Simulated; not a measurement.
# Meshes and cutoff for the phonons of AlAs (F-43m), part 2 of 4

How do the frequencies of AlAs (F-43m) move with q mesh, k mesh and cutoff?

DFT PBE, scalar-relativistic, plane waves, PAW.

So far, highest frequency on the path or at a solved wavevector (cm⁻¹): step 3 (phonons on a q mesh) 381; step 4 (q mesh 2×2×2) 381. The relaxed cell has a = 5.728 Å (conventional setting).

## 7. The series together

Times are for 4 threads of Arm Neoverse V1, shared host. Results by setting:

```csv
no.,q mesh,k-mesh,mean frequency (cm⁻¹),zero-point energy per atom (meV),lowest frequency on the path (cm⁻¹),time,memory (GiB)
1,2×2×2,8×8×8,230.2,42.81,0,13 s,0.58
2,3×3×3,9×9×9,228.6,42.51,0,45 s,0.89
3,6×6×6,12×12×12,228.4,42.47,0,12 min,2.4
```

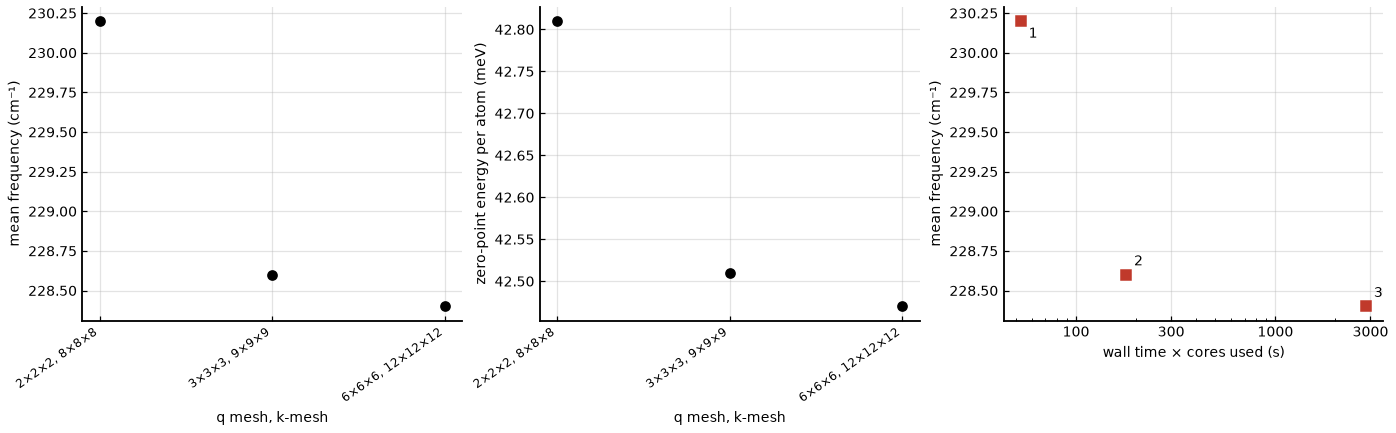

The series as plots; the last panel sets the first result against cost, with the runs numbered as in the table.

The phonon density of states has structure finer than the step of the table below, so its rows give means over 25 cm⁻¹, whole bins alone (the curve runs from 2.5 to 382 cm⁻¹). Peaks (cm⁻¹: height): 2×2×2, 8×8×8 82.5: 0.0333, 192.5: 0.0476, 332.5: 0.122, 352.5: 0.0592; 3×3×3, 9×9×9 97.5: 0.0540, 192.5: 0.0484, 332.5: 0.0939; 6×6×6, 12×12×12 97.5: 0.0513, 187.5: 0.0509, 317.5: 0.130.

The runs together. Table of phonon density of states by wavenumber; means over each step; values in 1/cm⁻¹/cell:

| wavenumber (cm⁻¹) | 2×2×2, 8×8×8 | 3×3×3, 9×9×9 | 6×6×6, 12×12×12 |
| --- | --- | --- | --- |
| 25 | 0.00172 | 9.8e-4 | 7.7e-4 |
| 50 | 0.00795 | 0.00494 | 0.00387 |
| 75 | 0.0273 | 0.0223 | 0.0203 |
| 100 | 0.0265 | 0.0373 | 0.0369 |
| 125 | 0.0175 | 0.0182 | 0.0220 |
| 150 | 0.00720 | 0.00426 | 0.00507 |
| 175 | 0.0106 | 0.0123 | 0.0172 |
| 200 | 0.0211 | 0.0197 | 0.0140 |
| 225 | 0 | 0 | 0 |
| 250 | 0 | 0 | 0 |
| 275 | 0 | 0 | 0 |
| 300 | 2.3e-5 | 0.0113 | 6.0e-5 |
| 325 | 0.0701 | 0.0635 | 0.0802 |
| 350 | 0.0324 | 0.0324 | 0.0296 |

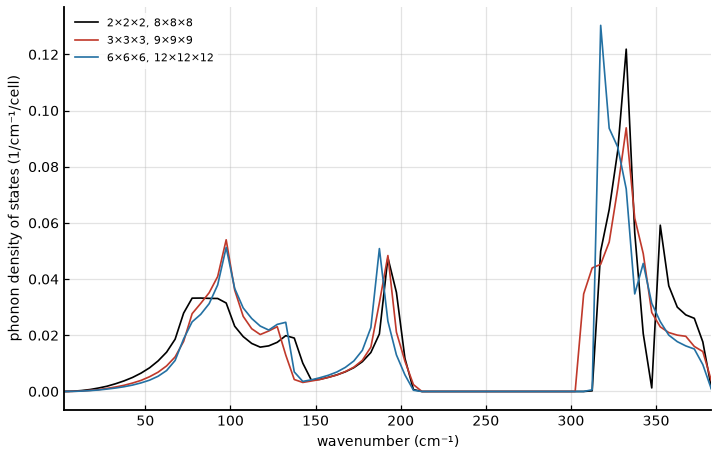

Phonon density of states against wavenumber.

The runs together, line C_V. The C_V by temperature; values in J/mol-atom/K:

```
temperature (K)  2×2×2, 8×8×8  3×3×3, 9×9×9  6×6×6, 12×12×12
              0             0             0                0
             50          5.63          5.50             5.38
            100          11.9          12.0             12.0
            150          16.5          16.6             16.7
            200          19.4          19.5             19.5
            250          21.1          21.1             21.2
            300          22.1          22.2             22.2
            350          22.8          22.8             22.9
            400          23.3          23.3             23.3
            450          23.6          23.6             23.6
            500          23.8          23.9             23.9
            550          24.0          24.1             24.1
            600          24.2          24.2             24.2
            650          24.3          24.3             24.3
            700          24.4          24.4             24.4
            750          24.4          24.5             24.5
            800          24.5          24.5             24.5
            850          24.6          24.6             24.6
            900          24.6          24.6             24.6
            950          24.6          24.6             24.6
           1000          24.7          24.7             24.7
```

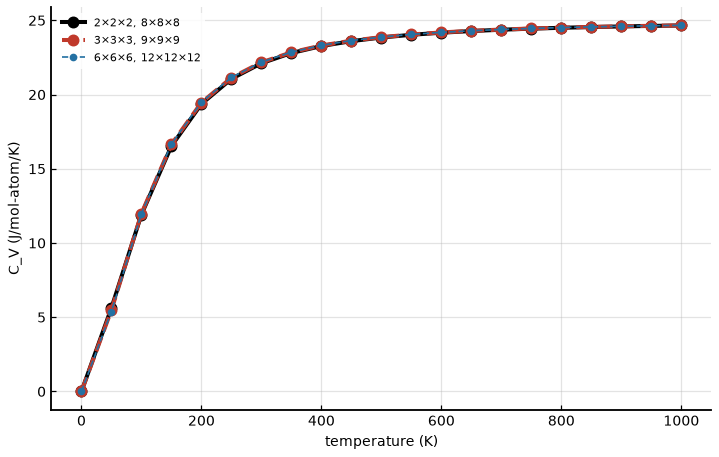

C_V against temperature.

## 8. Another k mesh, k-mesh 2×2×2, q mesh 2×2×2

The k mesh is changed to 2×2×2 on a small fixed q mesh, to find the coarsest that serves.

The input, input.yaml:

```yaml
crystal:
  lattice:
    - [0.0, 2.8641712014, 2.8641712014]
    - [2.8641712014, 0.0, 2.8641712014]
    - [2.8641712014, 2.8641712014, 0.0]
  atoms:
    - { symbol: Al, position: [0.0, 0.0, 0.0] }
    - { symbol: As, position: [0.25, 0.25, 0.25] }
kpoints:
  mp_grid: { grid: [2, 2, 2] }
hamiltonian:
  xc: pbe
scf:
  occupations: { method: fixed }
output:
  eigenvalues: true
phonons:
  method: dfpt
  dielectric: true
  rigid_motions: translations
  qmesh: [2, 2, 2]
  temperatures: { t_max: 1000, t_step: 50 }
  qpath:
    path:
      - [[0.0, 0.0, 0.0], [-0.5, -0.5, 0.0], [-0.375, -0.375, 0.25]]
      - [[-0.375, 0.0, 0.375], [0.0, 0.0, 0.0], [0.0, 0.0, 0.5], [-0.5, -0.25, 0.25], [-0.5, -0.5, 0.0]]
    npoints: 10
```

Command:

```bash
> dft run input.yaml --threads 4 --pin off --max-ram 7168MiB --backend cpu --events-out ev --progress --plain --runs-dir out
```

Numbers of over 12 decimals in the logs are rounded to 6 here.

What it wrote:

```text
[...]
Crystal: 2 atoms, lattice volume = 46.992 Å³
Basis set: ecut = 420 eV, 941 PW (Γ), exchange–correlation on 60×60×60 points (8 copies of the dense FFT grid, shifted against one another)
Bands: 13, of which v1, the nominal top of the filled ones, is band 9 counted from 1 (8 counted from 0)
Symmetry: 24 space group operations
k-points: 5 of 8 (irreducible under 4 space group operations)
[...]
SCF iter   1: F=—  HF=-5392.717948 eV  |F-HF|=—  |Δ(HF+E_count)|=         —  Δρ=1.26e-2  dr2=1.41e-1  ethr=1.77e-3  ⟨swp⟩=4.8  Hψ=334  notcnv=0  defer=6
[...]
SCF iter   7: F=-5392.686922 eV  HF=-5392.686922 eV  |F-HF|=2.12e-10  |Δ(HF+E_count)|=   6.88e-8  Δρ=4.59e-7  dr2=9.89e-11  ethr=1.00e-12  ⟨swp⟩=7.2  Hψ=483  notcnv=0
SCF 1 converged in 7 iterations: F = -5392.686922 eV  dr2 = 9.89e-11
[...]
DFPT response loops at Γ: preconditioner auto → none (the input reference at scf.mixing.eps_inf says where Resta's filter doesn't serve); β = 0.50; Broyden in place of MSR1
── the response to a field inside a basis, on 6×6×6 k-points: an SCF that follows is theirs, and a resumed run solves both again ──
Bands: 10, of which v1, the nominal top of the filled ones, is band 9 counted from 1 (8 counted from 0)
k-points: 28
[...]
Eigensolver: Dense (28 Hₖ)
SCF iter   1: F=—  HF=-5394.652902 eV  |F-HF|=—  |Δ(HF+E_count)|=         —  Δρ=1.45e-2  dr2=1.86e-1  ethr=1.00e-1
[...]
SCF iter   6: F=-5394.614085 eV  HF=-5394.614084 eV  |F-HF|=6.17e-8  |Δ(HF+E_count)|=   4.97e-6  Δρ=9.29e-6  dr2=2.81e-8  ethr=1.49e-8
SCF 1 converged in 6 iterations: F = -5394.614085 eV  dr2 = 2.81e-8
[...]
WARN: field response: ε∞ stands inside a basis, on 6×6×6 points; the force constants stand on the 2×2×2 k-mesh, whose period is 7.05 times the interband length at k = (0.0000, -0.5000, -0.5000), direct gap 3.500 eV, under 14: take them and everything formed from them as unconverged, and compare with a denser kpoints.mp_grid
[...]
SCF converged after 7 iterations
Free energy (F): -5392.686922 eV
[...]
Internal energy: -5392.686922 eV  (E = F + TS)
E sigma→0 (E₀):  -5392.686922 eV
Fermi energy:    6.316580 eV
[...]
--- Band table (eV; the first three rows and the last of 5) ---
  k-point 0: bands = [... 5 lower, -5.3483, 6.3166, 6.3166, 6.3166, 8.0499, 10.3346, 10.3346, 10.3346]
  k-point 1: bands = [... 5 lower, -3.9544, 0.7741, 5.4844, 5.4844, 8.2001, 10.7707, 10.7707, 13.9335]
  k-point 2: bands = [... 5 lower, -3.4075, 0.8672, 4.1511, 4.1511, 7.6511, 8.4638, 16.2428, 16.2428]
  k-point 4: bands = [... 5 lower, -3.4075, 0.8672, 4.1511, 4.1511, 7.6511, 8.4638, 16.2428, 16.2428]
--- Phonons (Γ-DFPT): 2 representative perturbations + reference, on 5 of 8 k-points (Σ response iterations 6) ---
  k mesh reduced under 4 symmetry operations, with k and −k counted as one. Each operation leaves every solved perturbation unchanged. A smaller set is not considered because the run solves the response to a homogeneous field
  ASR residual: 3.158e-4 → 0.000e0 eV/Å²; symmetrization residual: 9.719e-7 eV/Å²
  ASR residual per site (eV/Å²): 4.75e-5 3.16e-4
  Γ frequencies (cm⁻¹): 0.00 0.00 0.00 352.92 352.92 352.92
  ε∞ (high-frequency dielectric tensor):
        9.497157     0.000000    -0.000000
        0.000000     9.497157     0.000000
       -0.000000     0.000000     9.497157
  ε⁰ (static dielectric tensor: ions relaxed, cell fixed):
       11.478605     0.000000    -0.000000
        0.000000    11.478605     0.000000
       -0.000000     0.000000    11.478605
  ε⁰ − ε∞ (ionic part):
        1.981448     0.000000    -0.000000
        0.000000     1.981448     0.000000
       -0.000000     0.000000     1.981448
  softest optical mode at Γ: 352.92 cm⁻¹; the repairs (sum rule, projections) moved no ω² at Γ by more than (1.10 cm⁻¹)²
  Born effective charges Z* (e; rows j = field, columns β = displacement):
    site 0:
         2.16229    0.00000    0.00000
         0.00000    2.16229    0.00000
        -0.00000    0.00000    2.16229
    site 1:
        -2.16229   -0.00000   -0.00000
        -0.00000   -2.16229   -0.00000
         0.00000   -0.00000   -2.16229
  Z* charge neutrality: 5.414e-4 e pre-enforcement
  solved inside a basis spanned on kpoints, on 6×6×6 k-points transformed towards the longest dipole: ε∞ is read to err by 4.0e-2, Z* by 1.9e-2 e (field_mesh: kpoints solves on kpoints); Z* is corrected for what the basis lacks
  optical modes at Γ without the LO–TO term, one row a degenerate level:
      ω (cm⁻¹)  modes    IR ((D/Å)²/amu)
        352.92      3            16.3126
  optical modes at Γ + LO–TO along q̂ = [1.0000, 0.0000, 0.0000]:
      ω (cm⁻¹)  modes    IR ((D/Å)²/amu)
        352.92      2            10.8751
        387.99      1             5.4375
  optical modes at Γ + LO–TO along q̂ = [0.0000, 1.0000, 0.0000]:
      ω (cm⁻¹)  modes    IR ((D/Å)²/amu)
        352.92      2            10.8751
        387.99      1             5.4375
  optical modes at Γ + LO–TO along q̂ = [0.0000, 0.0000, 1.0000]:
      ω (cm⁻¹)  modes    IR ((D/Å)²/amu)
        352.92      2            10.8751
        387.99      1             5.4375
--- Phonons (arbitrary-q DFPT): 3 irreducible q on the 2×2×2 mesh ---
[...]
interpolated dispersion: 63 rows × 6 modes
[...]
zero-point energy: 0.079657 eV/cell   skipped modes (ω ≤ 0): 76, of them read as no rigid motion or as one in doubt: 73 (2.155e-1 modes/cell left out, lowest -36.07 cm⁻¹)   left out of the sums: 3.60e-2 of the cell's modes: C_V's classical limit lies that fraction below 3 k_B per atom; for a crystal, a wire or a layer, F and S can be off by more, and a phonons.interpolated_qmesh denser along its periods is the remedy for the sampling
```

It took 6.7 s on 4 threads of Arm Neoverse V1, shared host; peak memory 0.53 GiB; 22 s of CPU time.

The run finished; it serves as a test, and its numbers are not taken as the result.

## 9. Another k mesh, k-mesh 4×4×4, q mesh 2×2×2

The k mesh is changed to 4×4×4 on a small fixed q mesh, to find the coarsest that serves.

Edit input.yaml of step 8 so:

```diff
@@ -9,3 +9,3 @@
 kpoints:
-  mp_grid: { grid: [2, 2, 2] }
+  mp_grid: { grid: [4, 4, 4] }
 hamiltonian:
```

What it wrote:

```text
[...]
Crystal: 2 atoms, lattice volume = 46.992 Å³
Basis set: ecut = 420 eV, 941 PW (Γ), exchange–correlation on 60×60×60 points (8 copies of the dense FFT grid, shifted against one another)
Bands: 13, of which v1, the nominal top of the filled ones, is band 9 counted from 1 (8 counted from 0)
Symmetry: 24 space group operations
k-points: 18 of 64 (irreducible under 4 space group operations, time reversal used)
[...]
SCF iter   1: F=—  HF=-5394.502317 eV  |F-HF|=—  |Δ(HF+E_count)|=         —  Δρ=5.05e-4  dr2=4.04e-5  ethr=1.77e-3  ⟨swp⟩=4.7  Hψ=1210  notcnv=0  defer=30
[...]
SCF iter   9: F=-5394.502202 eV  HF=-5394.502202 eV  |F-HF|=2.55e-11  |Δ(HF+E_count)|=  2.44e-10  Δρ=1.87e-7  dr2=8.53e-12  ethr=1.00e-12  ⟨swp⟩=7.2  Hψ=1382  notcnv=0
SCF 1 converged in 9 iterations: F = -5394.502202 eV  dr2 = 8.53e-12
[...]
Bands: 10, of which v1, the nominal top of the filled ones, is band 9 counted from 1 (8 counted from 0)
k-points: 28
[...]
Eigensolver: Dense (28 Hₖ)
SCF iter   1: F=—  HF=-5394.615007 eV  |F-HF|=—  |Δ(HF+E_count)|=         —  Δρ=1.82e-3  dr2=2.89e-3  ethr=1.00e-1
[...]
SCF iter   5: F=-5394.614344 eV  HF=-5394.614344 eV  |F-HF|=5.62e-8  |Δ(HF+E_count)|=   8.76e-7  Δρ=1.11e-5  dr2=3.41e-8  ethr=4.84e-9
SCF 1 converged in 5 iterations: F = -5394.614344 eV  dr2 = 3.41e-8
[...]
SCF converged after 9 iterations
Free energy (F): -5394.502202 eV
[...]
Internal energy: -5394.502202 eV  (E = F + TS)
E sigma→0 (E₀):  -5394.502202 eV
Fermi energy:    6.023234 eV
[...]
--- Band table (eV; the first three rows and the last of 18) ---
  k-point 0: bands = [... 5 lower, -5.6450, 6.0232, 6.0232, 6.0232, 7.7911, 10.2368, 10.2368, 10.2368]
  k-point 1: bands = [... 5 lower, -5.0947, 2.6953, 5.5592, 5.5592, 8.4776, 10.8542, 10.8542, 12.2634]
  k-point 2: bands = [... 5 lower, -4.3025, 0.6007, 5.2223, 5.2223, 8.0223, 10.6608, 10.6608, 13.6966]
  k-point 17: bands = [... 5 lower, -3.7557, 1.0205, 2.9770, 3.3124, 10.3261, 11.4732, 11.5821, 12.0314]
[...]
ASR residual: 2.210e-4 → 0.000e0 eV/Å²; symmetrization residual: 1.322e-6 eV/Å²
  ASR residual per site (eV/Å²): 3.10e-6 2.21e-4
  Γ frequencies (cm⁻¹): 0.00 0.00 0.00 346.65 346.65 346.65
  ε∞ (high-frequency dielectric tensor):
        9.498153     0.000000    -0.000000
        0.000000     9.498153     0.000000
       -0.000000     0.000000     9.498153
  ε⁰ (static dielectric tensor: ions relaxed, cell fixed):
       11.551807     0.000000    -0.000000
        0.000000    11.551807    -0.000000
       -0.000000    -0.000000    11.551807
  ε⁰ − ε∞ (ionic part):
        2.053654     0.000000    -0.000000
        0.000000     2.053654    -0.000000
       -0.000000    -0.000000     2.053654
[...]
Born effective charges Z* (e; rows j = field, columns β = displacement):
    site 0:
         2.16220   -0.00000   -0.00000
         0.00000    2.16220    0.00000
        -0.00000    0.00000    2.16220
    site 1:
        -2.16220    0.00000    0.00000
        -0.00000   -2.16220   -0.00000
         0.00000   -0.00000   -2.16220
  Z* charge neutrality: 2.385e-4 e pre-enforcement
[...]
optical modes at Γ without the LO–TO term, one row a degenerate level:
      ω (cm⁻¹)  modes    IR ((D/Å)²/amu)
        346.65      3            16.3113
  optical modes at Γ + LO–TO along q̂ = [1.0000, 0.0000, 0.0000]:
      ω (cm⁻¹)  modes    IR ((D/Å)²/amu)
        346.65      2            10.8742
        382.29      1             5.4371
  optical modes at Γ + LO–TO along q̂ = [0.0000, 1.0000, 0.0000]:
      ω (cm⁻¹)  modes    IR ((D/Å)²/amu)
        346.65      2            10.8742
        382.29      1             5.4371
  optical modes at Γ + LO–TO along q̂ = [0.0000, 0.0000, 1.0000]:
      ω (cm⁻¹)  modes    IR ((D/Å)²/amu)
        346.65      2            10.8742
        382.29      1             5.4371
--- Phonons (arbitrary-q DFPT): 3 irreducible q on the 2×2×2 mesh ---
[...]
interpolated dispersion: 63 rows × 6 modes
[...]
```

Elapsed: 9.1 s, on 4 threads; peak memory 0.44 GiB; 31 s of CPU time.

The run finished; it serves as a test, and its numbers are not taken as the result.

## 10. Another k mesh, k-mesh 6×6×6, q mesh 2×2×2

The k mesh is changed to 6×6×6 on a small fixed q mesh, to find the coarsest that serves.

Edit input.yaml of step 9 so:

```diff
@@ -9,3 +9,3 @@
 kpoints:
-  mp_grid: { grid: [4, 4, 4] }
+  mp_grid: { grid: [6, 6, 6] }
 hamiltonian:
```

What it wrote:

```text
[...]
Crystal: 2 atoms, lattice volume = 46.992 Å³
Basis set: ecut = 420 eV, 941 PW (Γ), exchange–correlation on 60×60×60 points (8 copies of the dense FFT grid, shifted against one another)
Bands: 13, of which v1, the nominal top of the filled ones, is band 9 counted from 1 (8 counted from 0)
Symmetry: 24 space group operations
k-points: 46 of 216 (irreducible under 4 space group operations, time reversal used)
[...]
optical modes at Γ + LO–TO along q̂ = [0.0000, 1.0000, 0.0000]:
      ω (cm⁻¹)  modes    IR ((D/Å)²/amu)
        345.67      2            10.8731
        381.39      1             5.4365
  optical modes at Γ + LO–TO along q̂ = [0.0000, 0.0000, 1.0000]:
      ω (cm⁻¹)  modes    IR ((D/Å)²/amu)
        345.67      2            10.8731
        381.39      1             5.4365
--- Phonons (arbitrary-q DFPT): 3 irreducible q on the 2×2×2 mesh ---
[...]
interpolated dispersion: 63 rows × 6 modes
[...]
[key lines of the parts left out:]
SCF converged after 7 iterations
Free energy (F): -5394.604168 eV
Fermi energy:    5.989127 eV
```

Wall time 16 s (4 threads); peak memory 0.52 GiB; 57 s of CPU time.

Frequencies (cm⁻¹) solved at each irreducible wavevector; negative means imaginary. Frequencies by wavevector, by row:

| q in reciprocal lattice units | star | mode 1 | mode 2 | mode 3 | mode 4 | mode 5 | mode 6 |
| --- | --- | --- | --- | --- | --- | --- | --- |
| 0 0 0 | 1 | 0 | 0 | 0 | 345.7 | 345.7 | 345.7 |
| 0 0 -0.5 | 4 | 73.1 | 73.1 | 204.6 | 333.1 | 333.1 | 354.1 |
| 0 -0.5 -0.5 | 3 | 98.2 | 98.2 | 206.4 | 314.6 | 314.6 | 376.6 |

The highest optical mode at the zone centre (no LO-TO term) is 345.7 cm⁻¹, +0.2 cm⁻¹ against the base run.

The log warns of the k mesh: “the force constants stand on the 6×6×6 k-mesh, whose period is 9.92 times the interband length at k = (0.0000, 0.0000, 0.0000), direct gap 1.774 eV, under 14: take them and everything formed from them as unconverged”.

## 11. Another k mesh, q mesh 2×2×2

The k mesh is changed to 8×8×8 on a small fixed q mesh, to find the coarsest that serves.

Edit input.yaml of step 10 so:

```diff
@@ -9,3 +9,3 @@
 kpoints:
-  mp_grid: { grid: [6, 6, 6] }
+  mp_grid: { grid: [8, 8, 8] }
 hamiltonian:
```

What it wrote:

```text
[...]
Crystal: 2 atoms, lattice volume = 46.992 Å³
Basis set: ecut = 420 eV, 941 PW (Γ), exchange–correlation on 60×60×60 points (8 copies of the dense FFT grid, shifted against one another)
Bands: 13, of which v1, the nominal top of the filled ones, is band 9 counted from 1 (8 counted from 0)
Symmetry: 24 space group operations
k-points: 95 of 512 (irreducible under 4 space group operations, time reversal used)
[...]
optical modes at Γ + LO–TO along q̂ = [0.0000, 1.0000, 0.0000]:
      ω (cm⁻¹)  modes    IR ((D/Å)²/amu)
        345.51      2            10.8733
        381.25      1             5.4367
  optical modes at Γ + LO–TO along q̂ = [0.0000, 0.0000, 1.0000]:
      ω (cm⁻¹)  modes    IR ((D/Å)²/amu)
        345.51      2            10.8733
        381.25      1             5.4367
--- Phonons (arbitrary-q DFPT): 3 irreducible q on the 2×2×2 mesh ---
[...]
interpolated dispersion: 63 rows × 6 modes
[...]
[key lines of the parts left out:]
SCF converged after 7 iterations
Free energy (F): -5394.614455 eV
Fermi energy:    5.983970 eV
```

Run time: 27 s. Hardware: 4 threads; peak memory 0.65 GiB; 100 s of CPU time.

The highest optical mode at the zone centre (no LO-TO term) is 345.5 cm⁻¹, +0.0 cm⁻¹ against the base run.

The log warns of the k mesh: “the force constants stand on the 8×8×8 k-mesh, whose period is 11.01 times the interband length at k = (0.0000, 0.0000, 0.0000), direct gap 1.775 eV, under 14: take them and everything formed from them as unconverged”.

## 12. Another k mesh, k-mesh 12×12×12, q mesh 2×2×2

The k mesh is changed to 12×12×12 on a small fixed q mesh, to find the coarsest that serves.

Edit input.yaml of step 11 so:

```diff
@@ -9,3 +9,3 @@
 kpoints:
-  mp_grid: { grid: [8, 8, 8] }
+  mp_grid: { grid: [12, 12, 12] }
 hamiltonian:
```

What it wrote:

```text
[...]
Crystal: 2 atoms, lattice volume = 46.992 Å³
Basis set: ecut = 420 eV, 941 PW (Γ), exchange–correlation on 60×60×60 points (8 copies of the dense FFT grid, shifted against one another)
Bands: 13, of which v1, the nominal top of the filled ones, is band 9 counted from 1 (8 counted from 0)
Symmetry: 24 space group operations
[...]
optical modes at Γ + LO–TO along q̂ = [0.0000, 1.0000, 0.0000]:
      ω (cm⁻¹)  modes    IR ((D/Å)²/amu)
        345.47      2            10.8724
        381.21      1             5.4362
  optical modes at Γ + LO–TO along q̂ = [0.0000, 0.0000, 1.0000]:
      ω (cm⁻¹)  modes    IR ((D/Å)²/amu)
        345.47      2            10.8724
        381.21      1             5.4362
--- Phonons (arbitrary-q DFPT): 3 irreducible q on the 2×2×2 mesh ---
[...]
interpolated dispersion: 63 rows × 6 modes
[...]
[key lines of the parts left out:]
SCF converged after 7 iterations
Free energy (F): -5394.616054 eV
Fermi energy:    5.982864 eV
```

The job ended after 69 s (4 threads; peak memory 1.1 GiB; 4.4 min of CPU time).

Frequencies (cm⁻¹) solved at each irreducible wavevector; negative means imaginary. Frequencies by wavevector, by row:

```csv
q in reciprocal lattice units,star,mode 1,mode 2,mode 3,mode 4,mode 5,mode 6
0 0 0,1,0,0,0,345.5,345.5,345.5
0 0 -0.5,4,73.4,73.4,204.4,333.2,333.2,353.4
0 -0.5 -0.5,3,97.9,97.9,206.8,314.9,314.9,375.7
```

The highest optical mode at the zone centre (no LO-TO term) is 345.5 cm⁻¹, -0.0 cm⁻¹ against the base run.

The log warns of the k mesh: “the force constants stand on the 12×12×12 k-mesh, whose period is 13.28 times the interband length at k = (0.0000, 0.0000, 0.0000), direct gap 1.776 eV, under 14: take them and everything formed from them as unconverged”.

(Part 2 of 4 ends here.)

[Logs are printed without paths, hosts, clocks, repeated set-up lines and the standing remarks that a program may print on its own settings, such as how far it seeks lower states.]

[Hosts, paths, dates, database ids (printed as entryN), source tags and the programs' standing remarks are cut or masked in the printed files.]
